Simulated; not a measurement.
**[NO3]− (nitrate) at HSE06/STO-3G**

Aim: the vertical ionisation energy of [NO3]− (nitrate) at HSE06/STO-3G, from 2 runs. 

The results are computed with an electronic-structure code.

9 further runs of the same task are left out: 7 that didn't finish, 2 set aside as unsound or not needed.

**What is known from experiment.**

Infrared spectroscopy of nitrate enclosed in a cationic sodium tert-butoxide cage, [Na₁₃(OtBu)₁₂]⁺, gives the antisymmetric stretch at 1401 cm⁻¹ and the out-of-plane bend at 834 cm⁻¹ [2]. With ¹⁵N these bands move down to 1369 and 815 cm⁻¹, which confirms their origin [2]. The shifts of 32 and 19 cm⁻¹ test the calculated motion of nitrogen in each mode.

Infrared spectra of UV-photolysed ices, NH₃/O₂ and a water-poor H₂O/CO₂/NH₃/O₂ mixture, show two strong nitrate bands at 1385 and 1335 cm⁻¹ once heating to 160 K has driven off the ammonia; they almost vanish in water-dominated ices [1]. In the free, trigonal planar ion the antisymmetric stretch is doubly degenerate, so the pair probably reflects a degeneracy lifted by the surroundings. A calculation on the isolated ion gives one frequency here, not two.

Raman spectroscopy of the caged ion places the symmetric stretch at 1076 cm⁻¹, unchanged by ¹⁵N [2], as expected for a mode in which nitrogen stays at rest.

All these are observed fundamentals of an ion in contact with its neighbours. Anharmonicity puts the harmonic frequencies of the stretches higher, by roughly 1 to 3%.

Sources

[1] "Origin of the 6.85 micron band near young stellar objects: The ammonium ion (NH4+) revisited" (2002, arXiv:astro-ph/0212230)
[2] "Endohedral Mixed Aggregates: Sodium Alkoxide Cages with Organic or Inorganic Central Anions and Variable Hull" (2021, doi:10.1002/chem.202100912)

The runs below aren't set against these values.

### Step 1. The system as given

The species is [NO3]− (4 atoms), meant as a singlet with charge -1. SMILES: `O=[N+]([O-])[O-]`. The coordinates come from a GFN2-xTB relaxation.

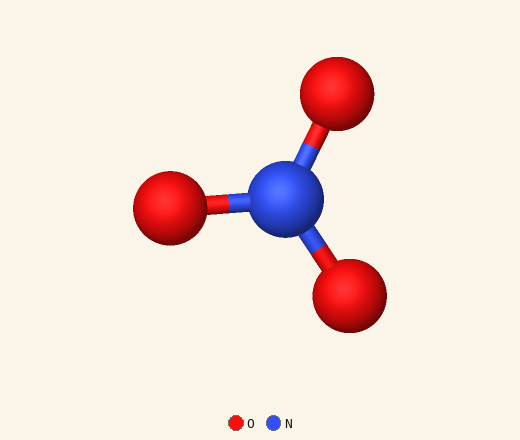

The structure, seen from a chosen angle (oxygen red, nitrogen blue).

### Step 2. A single-point energy at HSE06/STO-3G

File run.yaml:

```yaml
crystal:
  periodic: [false, false, false]
  atoms:
    - {symbol: O, position_ang: [0.295750, 0.520330, 1.080370]}
    - {symbol: "N", position_ang: [-0.005970, -0.003400, 0.003140]}
    - {symbol: O, position_ang: [0.467940, -1.101740, -0.303400]}
    - {symbol: O, position_ang: [-0.757710, 0.584820, -0.780120]}
basis:
  gaussian:
    orbitals: STO-3G
accuracy: high
total_charge: -1
hamiltonian:
  xc: {name: HSE06}
```

Command:

```console
$ dft run run.yaml --threads 1 --pin off --max-ram 2610MiB --events-out events.jsonl --progress --plain --runs-dir runs
```

Output:

```text
Warning: RAYON_NUM_THREADS=1 ignored (pool sized by the plan → 1); use --threads N
Functional definition: HSE06
  name "HSE06"
  parameter a = 0.25
  parameter omega = 0.11/bohr
  exchange = pbe_x - a*pbe_x_sr(omega) + a*exact_x_sr(omega)
  correlation = pbe_c
369 factors; integrals over basis functions are off by at most 3.0e-8 eV
46 factors; integrals over basis functions are off by at most 5.4e-10 eV
mean field evaluation 1: about -7501.7437 eV, gradient 6.0e1 eV
mean field evaluation 2: about -7500.3633 eV, gradient 6.4e1 eV
mean field evaluation 4: about -7510.5244 eV, gradient 3.8e-1 eV
mean field evaluation 8: about -7510.5707 eV, gradient 8.8e-3 eV
mean field evaluation 16: about -7510.5707 eV, gradient 9.0e-8 eV
mean field -7510.57068058 eV, -276.0083816638 hartree, gradient 1.3e-8 eV, S^2 0.000000; 0 other end points of the search recorded, 0 dependent functions left out
reference -7510.57068139 eV, -276.0083816935 hartree; 16, 16 occupied and 4, 4 virtual orbitals, 369 factors
Total energy: -7510.57068139 eV, -276.0083816935 hartree
```

It took 1.2 s on 1 thread of Arm Neoverse V1, shared host; peak memory 0.091 GiB.

### Step 3. Doublet neutral NO3

File in.yaml:

```yaml
crystal:
  periodic: [false, false, false]
  atoms:
    - symbol: O
      position_ang: [0.295750, 0.520330, 1.080370]
    - symbol: N
      position_ang: [-0.005970, -0.003400, 0.003140]
    - symbol: O
      position_ang: [0.467940, -1.101740, -0.303400]
    - symbol: O
      position_ang: [-0.757710, 0.584820, -0.780120]
basis:
  gaussian: {orbitals: STO-3G}
magnetization: {spin_polarized: true, initial_magnetization: 1}
hamiltonian: {xc: hse06}
accuracy: high
```

Command:

```console
$ dft run in.yaml --threads 1 --pin off --max-ram 2610MiB --events-out events.jsonl --progress --plain --runs-dir runs
```

Output:

```text
Warning: RAYON_NUM_THREADS=1 ignored (pool sized by the plan → 1); use --threads N
Functional definition: HSE06
  name "HSE06"
  parameter a = 0.25
  parameter omega = 0.11/bohr
  exchange = pbe_x - a*pbe_x_sr(omega) + a*exact_x_sr(omega)
  correlation = pbe_c
369 factors; integrals over basis functions are off by at most 3.0e-8 eV
46 factors; integrals over basis functions are off by at most 5.4e-10 eV
mean field evaluation 1: about -7506.6390 eV, gradient 3.3e1 eV
mean field evaluation 2: about -7504.8709 eV, gradient 3.8e1 eV
mean field evaluation 4: about -7512.0067 eV, gradient 2.4e0 eV
mean field evaluation 8: about -7512.0827 eV, gradient 2.0e-1 eV
mean field evaluation 16: about -7512.0829 eV, gradient 2.8e-5 eV
mean field evaluation 32: about -7511.4744 eV, gradient 5.0e0 eV
mean field -7512.08290033 eV, -276.0639547144 hartree, gradient 3.6e-8 eV, S^2 0.752189; 6 other end points of the search recorded, 0 dependent functions left out
reference -7512.08290112 eV, -276.0639547437 hartree; 16, 15 occupied and 4, 5 virtual orbitals, 369 factors
Total energy: -7512.08290112 eV, -276.0639547437 hartree
```

It took 3.3 s on 1 thread of Arm Neoverse V1, shared host; peak memory 0.12 GiB.

### Step 4. Summary of results

Level: HSE06/STO-3G.

| quantity | value |
| --- | --- |
| singlet [NO3]−: total energy | -276.00838 Eh |
| doublet neutral NO3: total energy | -276.06395 Eh |
| doublet neutral NO3: ⟨S²⟩ | 0.752 |
| vertical detachment energy (to the doublet neutral) | -1.512 eV |

What this shows: The species is unbound against losing an electron at this level, by 1.51 eV (−146 kJ/mol); missing correlation or diffuse functions can give that sign where the real anion is bound. In a minimal basis such a difference can be off by several eV, whatever the method.
